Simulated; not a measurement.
**C₂H₄O₃Ti: molecular dynamics (part 1 of 2)**

- system: C₂H₄O₃Ti
- method: RKS revPBE/def2-SVP

The geometry comes from this level: PBE0-D4/def2-TZVP. Figures and captions count atoms from 1; the log counts them from 0 in places.

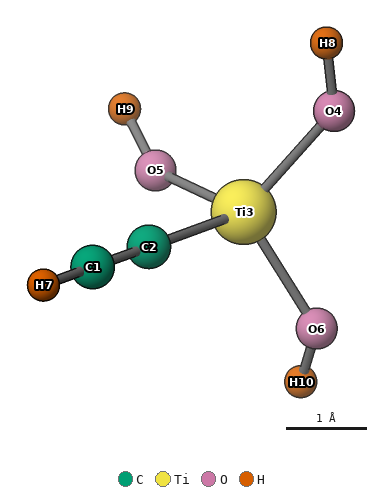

**Figure 1.** The starting structure (ball-and-stick view, seen at a tilt; atoms are numbered from 1 in the order of the input). Sticks mark near contacts. Bond lengths as drawn: C–C 1.21 Å, C–H 1.07 Å, C–Ti 2.05 Å, H–O 0.96 Å and O–Ti 1.78 to 1.79 Å.

The input
```yaml
crystal:
  periodic: [false, false, false]
  atoms:
    - {symbol: C, position_ang: [1.338719, -1.734457, -1.500814]}
    - {symbol: C, position_ang: [0.780825, -0.917685, -0.796731]}
    - {symbol: Ti, position_ang: [-0.165843, 0.453411, 0.394517]}
    - {symbol: O, position_ang: [-0.365243, -0.317659, 1.989310]}
    - {symbol: O, position_ang: [-1.697822, 0.828500, -0.423071]}
    - {symbol: O, position_ang: [0.861749, 1.907463, 0.556049]}
    - {symbol: H, position_ang: [1.833077, -2.449663, -2.118745]}
    - {symbol: H, position_ang: [-0.731487, -1.147869, 2.295642]}
    - {symbol: H, position_ang: [-2.625713, 0.600351, -0.450187]}
    - {symbol: H, position_ang: [0.854737, 2.726310, 0.057029]}
basis:
  gaussian: {orbitals: def2-SVP}
hamiltonian: {xc: {name: revPBE}}
md: {timestep: 0.5 fs, n_steps: 30, ensemble: nvt_langevin, temperature: 300, initial_velocities: maxwell_boltzmann, friction: 0.01, seed: 391}
```

Launch command:
```bash
dft run in.yaml --threads 4 --pin off --events-out ev --progress --plain --max-ram 11315MiB
```

The program's output
```
Functional definition: revPBE
  name "revPBE"
  cite "Zhang & Yang, Phys. Rev. Lett. 80, 890 (1998) doi:10.1103/PhysRevLett.80.890"
  cite "Perdew, Burke & Ernzerhof, Phys. Rev. Lett. 77, 3865 (1996) doi:10.1103/PhysRevLett.77.3865"
  parameter kappa = 1.245
  parameter beta = 0.06672455060314922
  exchange = pbe_x(kappa = kappa, mu = beta*pi^2/3)
  correlation = pbe_c(beta = beta)
1357 factors; their error is unknown
mean field evaluation 1: about -31361.3664 eV, gradient 1.1e2 eV
mean field evaluation 2: about -30880.9485 eV, gradient 4.6e2 eV
mean field evaluation 4: about -31366.5938 eV, gradient 9.2e1 eV
mean field evaluation 8: about -31383.8737 eV, gradient 2.0e0 eV
mean field evaluation 16: about -31383.8445 eV, gradient 6.5e-3 eV
mean field -31383.84446682 eV, -1153.3350114219 hartree, gradient 5.0e-5 eV, S^2 0.000000; 0 other end points of the search recorded, 0 dependent functions left out
the calculation of the forces begins
reference -31383.84458733 eV, -1153.3350158505 hartree; 31, 31 occupied and 90, 90 virtual orbitals, 1357 factors
md step     0: t =     0.00 fs  T =   270.0 K  F+E_penalty+E_count = -31383.84446682 eV  E_kin = 0.349002 eV  (33 SCF iters)
these checks for a lower state are left out or cut short: starts, cluster_reference, orbital_swaps, neighbouring_geometries, increment
1357 factors; their error is unknown
mean field -31383.83131882 eV, -1153.3345282417 hartree, gradient 1.5e-5 eV, S^2 0.000000; 0 other end points of the search recorded, 0 dependent functions left out
the calculation of the forces begins
reference -31383.83143922 eV, -1153.3345326664 hartree; 31, 31 occupied and 90, 90 virtual orbitals, 1357 factors
md step     1: t =     0.50 fs  T =   262.8 K  F+E_penalty+E_count = -31383.83131882 eV  E_kin = 0.339683 eV  (34 SCF iters)
[... from here on the SCF iterations and repeated set-up lines of each step are left out, up to the last step ...]
md step     2: t =     1.00 fs  T =   235.2 K  F+E_penalty+E_count = -31383.78942346 eV  E_kin = 0.304072 eV  (34 SCF iters)
md step     3: t =     1.50 fs  T =   210.0 K  F+E_penalty+E_count = -31383.74064401 eV  E_kin = 0.271500 eV  (34 SCF iters)
md step     4: t =     2.00 fs  T =   201.8 K  F+E_penalty+E_count = -31383.71058060 eV  E_kin = 0.260872 eV  (34 SCF iters)
md step     5: t =     2.50 fs  T =   211.1 K  F+E_penalty+E_count = -31383.71278455 eV  E_kin = 0.272838 eV  (34 SCF iters)
md step     6: t =     3.00 fs  T =   222.3 K  F+E_penalty+E_count = -31383.74277799 eV  E_kin = 0.287337 eV  (34 SCF iters)
md step     7: t =     3.50 fs  T =   253.3 K  F+E_penalty+E_count = -31383.77982512 eV  E_kin = 0.327421 eV  (34 SCF iters)
md step     8: t =     4.00 fs  T =   276.5 K  F+E_penalty+E_count = -31383.80825554 eV  E_kin = 0.357446 eV  (35 SCF iters)
md step     9: t =     4.50 fs  T =   285.8 K  F+E_penalty+E_count = -31383.81816827 eV  E_kin = 0.369379 eV  (34 SCF iters)
md step    10: t =     5.00 fs  T =   273.8 K  F+E_penalty+E_count = -31383.80103771 eV  E_kin = 0.353878 eV  (34 SCF iters)
md step    11: t =     5.50 fs  T =   225.6 K  F+E_penalty+E_count = -31383.75748424 eV  E_kin = 0.291568 eV  (34 SCF iters)
md step    12: t =     6.00 fs  T =   188.7 K  F+E_penalty+E_count = -31383.70059671 eV  E_kin = 0.243949 eV  (34 SCF iters)
md step    13: t =     6.50 fs  T =   142.8 K  F+E_penalty+E_count = -31383.64912974 eV  E_kin = 0.184563 eV  (34 SCF iters)
md step    14: t =     7.00 fs  T =   140.2 K  F+E_penalty+E_count = -31383.62443725 eV  E_kin = 0.181222 eV  (35 SCF iters)
md step    15: t =     7.50 fs  T =   150.2 K  F+E_penalty+E_count = -31383.63818374 eV  E_kin = 0.194175 eV  (34 SCF iters)
md step    16: t =     8.00 fs  T =   187.5 K  F+E_penalty+E_count = -31383.68512609 eV  E_kin = 0.242348 eV  (35 SCF iters)
md step    17: t =     8.50 fs  T =   217.4 K  F+E_penalty+E_count = -31383.73919932 eV  E_kin = 0.280995 eV  (35 SCF iters)
md step    18: t =     9.00 fs  T =   244.7 K  F+E_penalty+E_count = -31383.77016534 eV  E_kin = 0.316327 eV  (34 SCF iters)
md step    19: t =     9.50 fs  T =   247.1 K  F+E_penalty+E_count = -31383.76319695 eV  E_kin = 0.319422 eV  (34 SCF iters)
md step    20: t =    10.00 fs  T =   221.0 K  F+E_penalty+E_count = -31383.72329050 eV  E_kin = 0.285685 eV  (35 SCF iters)
md step    21: t =    10.50 fs  T =   177.8 K  F+E_penalty+E_count = -31383.67314210 eV  E_kin = 0.229793 eV  (35 SCF iters)
md step    22: t =    11.00 fs  T =   137.9 K  F+E_penalty+E_count = -31383.63755505 eV  E_kin = 0.178191 eV  (35 SCF iters)
md step    23: t =    11.50 fs  T =   134.3 K  F+E_penalty+E_count = -31383.63300204 eV  E_kin = 0.173595 eV  (35 SCF iters)
md step    24: t =    12.00 fs  T =   155.3 K  F+E_penalty+E_count = -31383.65879505 eV  E_kin = 0.200733 eV  (36 SCF iters)
md step    25: t =    12.50 fs  T =   186.7 K  F+E_penalty+E_count = -31383.69661388 eV  E_kin = 0.241373 eV  (35 SCF iters)
md step    26: t =    13.00 fs  T =   220.5 K  F+E_penalty+E_count = -31383.72833533 eV  E_kin = 0.284980 eV  (34 SCF iters)
md step    27: t =    13.50 fs  T =   248.2 K  F+E_penalty+E_count = -31383.73838721 eV  E_kin = 0.320869 eV  (34 SCF iters)
md step    28: t =    14.00 fs  T =   233.6 K  F+E_penalty+E_count = -31383.71722995 eV  E_kin = 0.302001 eV  (35 SCF iters)
md step    29: t =    14.50 fs  T =   187.1 K  F+E_penalty+E_count = -31383.67153170 eV  E_kin = 0.241806 eV  (35 SCF iters)
these checks for a lower state are left out or cut short: starts, cluster_reference, orbital_swaps, neighbouring_geometries, increment
1357 factors; their error is unknown
mean field evaluation 256: about -31383.6198 eV, gradient 1.8e-5 eV
mean field -31383.61975994 eV, -1153.3267535964 hartree, gradient 1.8e-5 eV, S^2 0.000000; 0 other end points of the search recorded, 0 dependent functions left out
the calculation of the forces begins
reference -31383.61988201 eV, -1153.3267580823 hartree; 31, 31 occupied and 90, 90 virtual orbitals, 1357 factors
1357 factors; their error is unknown
mean field -31383.61975994 eV, -1153.3267535964 hartree, gradient 1.8e-5 eV, S^2 0.000000; 1 other end points of the search recorded, 0 dependent functions left out
the calculation of the forces begins
reference -31383.61988201 eV, -1153.3267580823 hartree; 31, 31 occupied and 90, 90 virtual orbitals, 1357 factors
md step    30: t =    15.00 fs  T =   143.2 K  F+E_penalty+E_count = -31383.61975994 eV  E_kin = 0.185078 eV  (33 SCF iters)
```

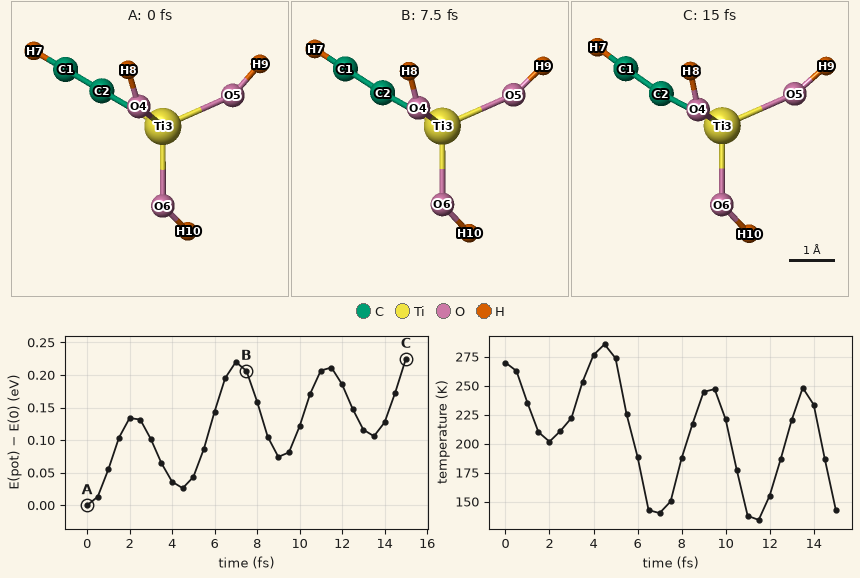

**Figure 2.** Frames of the molecular dynamics (ball-and-stick, seen at a tilt) above the curves, on which the letters mark them. The trajectory kept here has 31 frames over 15 fs. The temperature starts at 270 K, ranges from 134 to 286 K and averages 193 K over the second half. The potential energy ends 0.225 eV above its first value. After an unweighted best fit of the last frame on the first, the root-mean-square displacement is 0.10 Å, and H9 has moved furthest (0.21 Å).

```
Total energy: -31383.61988201 eV, -1153.3267580823 hartree
Atom 0 at     1.296582    -1.734686    -1.513701 Å, force     1.257063    -2.139916    -2.219089 eV/Å
Atom 1 at     0.811491    -0.866796    -0.818328 Å, force    -0.881223     1.422632     1.363672 eV/Å
Atom 2 at    -0.163138     0.429107     0.381638 Å, force    -1.896585    -0.019947     1.130550 eV/Å
Atom 3 at    -0.322670    -0.298265     2.087209 Å, force     0.847956     1.642038    -1.416524 eV/Å
Atom 4 at    -1.765982     0.832409    -0.412681 Å, force     2.722282    -0.060420     0.810510 eV/Å
Atom 5 at     0.852003     1.858353     0.617245 Å, force     0.369111     2.484913    -0.991072 eV/Å
Atom 6 at     1.703011    -2.446002    -2.243106 Å, force    -0.106314     0.213738     0.452227 eV/Å
Atom 7 at    -0.745988    -1.118833     2.292551 Å, force    -0.748647    -1.349522     0.291788 eV/Å
Atom 8 at    -2.667386     0.743596    -0.664875 Å, force    -1.552691    -0.221471    -0.358338 eV/Å
Atom 9 at     0.840497     2.778531     0.160766 Å, force    -0.010951    -1.972046     0.936277 eV/Å
Dipole moment:    -0.467601     0.066883    -0.235331 e Å
```

Trajectory as extended XYZ (Å, eV, eV/Å), 31 frames, from step=0 to step=30
```
10
Properties=species:S:1:pos:R:3:forces:R:3 step=0 time_fs=0.0 energy=-31383.84447 temperature=270.0
C     1.3387   -1.7345   -1.5008    0.9072  -1.3363  -1.1498
C     0.7808   -0.9177   -0.7967   -1.0599   1.5583   1.3496
Ti   -0.1658    0.4534    0.3945   -0.0411  -0.0168  -0.0667
O    -0.3652   -0.3177    1.9893    0.2807   0.5230   0.1500
O    -1.6978    0.8285   -0.4231    0.4367   0.2844  -0.1756
O     0.8617    1.9075    0.5560    0.2862  -0.3223   0.4970
H     1.8331   -2.4497   -2.1187    0.3069  -0.4433  -0.3845
H    -0.7315   -1.1479    2.2956   -0.3050  -0.6728   0.2110
H    -2.6257    0.6004   -0.4502   -0.7724  -0.2022  -0.0071
H     0.8547    2.7263    0.0570   -0.0393   0.6280  -0.4241
10
Properties=species:S:1:pos:R:3:forces:R:3 step=1 time_fs=0.5 energy=-31383.83132 temperature=262.8
C     1.3376   -1.7339   -1.5013    0.7518  -1.1013  -0.9619
C     0.7809   -0.9139   -0.7967   -0.9373   1.3774   1.1977
Ti   -0.1650    0.4528    0.3928   -0.1306  -0.0618   0.0495
O    -0.3631   -0.3165    1.9918    0.0558   0.0093   0.2969
O    -1.6981    0.8286   -0.4222   -0.3550   0.0907  -0.2104
O     0.8597    1.9059    0.5576    0.3146  -1.2380   1.0569
H     1.8299   -2.4439   -2.1213    0.3680  -0.5390  -0.4592
H    -0.7335   -1.1576    2.3007   -0.0689  -0.1311   0.0003
H    -2.6416    0.5994   -0.4562    0.0366  -0.0078   0.0243
H     0.8539    2.7107    0.0727   -0.0350   1.6016  -0.9941
10
Properties=species:S:1:pos:R:3:forces:R:3 step=2 time_fs=1.0 energy=-31383.78942 temperature=235.2
C     1.3363   -1.7333   -1.5021    0.6106  -0.8864  -0.7892
C     0.7807   -0.9100   -0.7961   -0.7842   1.1517   1.0067
Ti   -0.1640    0.4522    0.3913   -0.2296  -0.1022   0.1641
O    -0.3611   -0.3153    1.9945   -0.1600  -0.4892   0.4394
O    -1.6985    0.8288   -0.4212   -1.0791  -0.0823  -0.2528
O     0.8578    1.9041    0.5592    0.3432  -2.0312   1.5364
H     1.8274   -2.4401   -2.1250    0.3882  -0.5746  -0.4842
H    -0.7348   -1.1683    2.3063    0.1587   0.3948  -0.2031
H    -2.6580    0.5990   -0.4624    0.7805   0.1655   0.0641
H     0.8536    2.6984    0.0858   -0.0282   2.4538  -1.4815
10
Properties=species:S:1:pos:R:3:forces:R:3 step=3 time_fs=1.5 energy=-31383.74064 temperature=210.0
C     1.3350   -1.7330   -1.5032    0.4870  -0.6959  -0.6389
C     0.7802   -0.9060   -0.7952   -0.5993   0.8784   0.7749
Ti   -0.1631    0.4514    0.3899   -0.3327  -0.1327   0.2792
O    -0.3592   -0.3143    1.9974   -0.3373  -0.9036   0.5485
O    -1.6990    0.8290   -0.4200   -1.6636  -0.2178  -0.2966
O     0.8560    1.9020    0.5610    0.3688  -2.5332   1.8382
H     1.8255   -2.4384   -2.1304    0.3621  -0.5425  -0.4502
H    -0.7361   -1.1782    2.3114    0.3474   0.8360  -0.3727
H    -2.6732    0.5997   -0.4685    1.3857   0.3003   0.1063
H     0.8540    2.6907    0.0957   -0.0182   3.0112  -1.7888
10
Properties=species:S:1:pos:R:3:forces:R:3 step=4 time_fs=2.0 energy=-31383.71058 temperature=201.8
C     1.3338   -1.7331   -1.5044    0.3593  -0.4994  -0.4856
C     0.7795   -0.9018   -0.7942   -0.3817   0.5560   0.5018
Ti   -0.1624    0.4504    0.3885   -0.4438  -0.1508   0.3932
O    -0.3574   -0.3134    2.0005   -0.4644  -1.1981   0.6080
O    -1.6998    0.8294   -0.4191   -2.0683  -0.3097  -0.3330
O     0.8544    1.8995    0.5630    0.3959  -2.5861   1.8749
H     1.8232   -2.4384   -2.1371    0.3110  -0.4728  -0.3822
H    -0.7384   -1.1857    2.3146    0.4851   1.1562  -0.4937
H    -2.6856    0.6023   -0.4744    1.8157   0.3886   0.1449
H     0.8544    2.6890    0.1021   -0.0088   3.1160  -1.8284
10
Properties=species:S:1:pos:R:3:forces:R:3 step=5 time_fs=2.5 energy=-31383.71278 temperature=211.1
C     1.3325   -1.7332   -1.5057    0.2429  -0.3192  -0.3502
C     0.7786   -0.8974   -0.7930   -0.1530   0.2167   0.2152
Ti   -0.1616    0.4494    0.3870   -0.5635  -0.1602   0.5088
O    -0.3558   -0.3124    2.0040   -0.5317  -1.3504   0.6053
O    -1.7009    0.8298   -0.4182   -2.2904  -0.3579  -0.3595
O     0.8529    1.8967    0.5654    0.4284  -2.1472   1.6316
H     1.8203   -2.4394   -2.1453    0.2402  -0.3728  -0.2854
H    -0.7405   -1.1901    2.3155    0.5629   1.3348  -0.5572
H    -2.6945    0.6069   -0.4805    2.0690   0.4310   0.1776
H     0.8548    2.6936    0.1046   -0.0047   2.7253  -1.5861
10
Properties=species:S:1:pos:R:3:forces:R:3 step=6 time_fs=3.0 energy=-31383.74278 temperature=222.3
C     1.3311   -1.7334   -1.5072    0.1640  -0.1895  -0.2646
C     0.7776   -0.8932   -0.7917    0.0752  -0.1256  -0.0731
Ti   -0.1608    0.4484    0.3856   -0.6878  -0.1647   0.6262
O    -0.3545   -0.3119    2.0078   -0.5276  -1.3367   0.5318
O    -1.7025    0.8302   -0.4173   -2.3227  -0.3663  -0.3720
O     0.8517    1.8938    0.5677    0.4673  -1.3489   1.1905
H     1.8185   -2.4411   -2.1555    0.1326  -0.2194  -0.1376
H    -0.7413   -1.1909    2.3142    0.5693   1.3490  -0.5571
H    -2.6986    0.6127   -0.4866    2.1371   0.4309   0.1998
H     0.8551    2.7035    0.1035   -0.0074   1.9713  -1.1439
10
Properties=species:S:1:pos:R:3:forces:R:3 step=7 time_fs=3.5 energy=-31383.77983 temperature=253.3
C     1.3297   -1.7339   -1.5087    0.1047  -0.0864  -0.2033
C     0.7766   -0.8890   -0.7905    0.2991  -0.4639  -0.3589
Ti   -0.1601    0.4474    0.3842   -0.8180  -0.1698   0.7441
O    -0.3533   -0.3117    2.0120   -0.4654  -1.1895   0.4034
O    -1.7045    0.8307   -0.4163   -2.1874  -0.3432  -0.3684
O     0.8508    1.8907    0.5702    0.5119  -0.3763   0.6590
H     1.8178   -2.4443   -2.1656    0.0084  -0.0410   0.0341
H    -0.7408   -1.1888    2.3121    0.5181   1.2328  -0.5109
H    -2.6985    0.6193   -0.4927    2.0451   0.3971   0.2107
H     0.8553    2.7176    0.1009   -0.0165   1.0403  -0.6100
10
Properties=species:S:1:pos:R:3:forces:R:3 step=8 time_fs=4.0 energy=-31383.80826 temperature=276.5
C     1.3287   -1.7345   -1.5101    0.0406   0.0232  -0.1368
C     0.7756   -0.8850   -0.7895    0.5146  -0.7903  -0.6342
Ti   -0.1595    0.4466    0.3830   -0.9575  -0.1784   0.8580
O    -0.3523   -0.3119    2.0164   -0.3427  -0.9028   0.2225
O    -1.7071    0.8308   -0.4156   -1.8561  -0.2847  -0.3398
O     0.8500    1.8873    0.5728    0.5595   0.6031   0.1356
H     1.8172   -2.4480   -2.1749   -0.1044   0.1229   0.1940
H    -0.7393   -1.1832    2.3101    0.4066   0.9798  -0.4198
H    -2.6942    0.6274   -0.4986    1.7679   0.3253   0.2038
H     0.8556    2.7339    0.0977   -0.0285   0.1018  -0.0834
10
Properties=species:S:1:pos:R:3:forces:R:3 step=9 time_fs=4.5 energy=-31383.81817 temperature=285.8
C     1.3280   -1.7350   -1.5112   -0.0217   0.1281  -0.0762
C     0.7749   -0.8812   -0.7888    0.7040  -1.0786  -0.8752
Ti   -0.1589    0.4458    0.3817   -1.1006  -0.1904   0.9643
O    -0.3512   -0.3125    2.0209   -0.1538  -0.4682  -0.0105
O    -1.7102    0.8309   -0.4153   -1.2854  -0.1865  -0.2776
O     0.8493    1.8840    0.5753    0.6060   1.4846  -0.3235
H     1.8161   -2.4511   -2.1837   -0.1973   0.2600   0.3313
H    -0.7361   -1.1749    2.3077    0.2285   0.5802  -0.2813
H    -2.6851    0.6370   -0.5036    1.2613   0.2110   0.1699
H     0.8557    2.7503    0.0937   -0.0410  -0.7402   0.3790
10
Properties=species:S:1:pos:R:3:forces:R:3 step=10 time_fs=5.0 energy=-31383.80104 temperature=273.8
C     1.3274   -1.7357   -1.5124   -0.0846   0.2295  -0.0177
C     0.7747   -0.8777   -0.7884    0.8658  -1.3264  -1.0805
Ti   -0.1583    0.4451    0.3805   -1.2401  -0.2019   1.0594
O    -0.3502   -0.3130    2.0252    0.0889   0.0828  -0.2786
O    -1.7135    0.8311   -0.4151   -0.4914  -0.0562  -0.1832
O     0.8488    1.8807    0.5779    0.6459   2.1939  -0.6848
H     1.8138   -2.4540   -2.1918   -0.2670   0.3670   0.4415
H    -0.7317   -1.1650    2.3047   -0.0044   0.0620  -0.1059
H    -2.6728    0.6475   -0.5074    0.5374   0.0628   0.1073
H     0.8551    2.7651    0.0898   -0.0505  -1.4134   0.7426
```
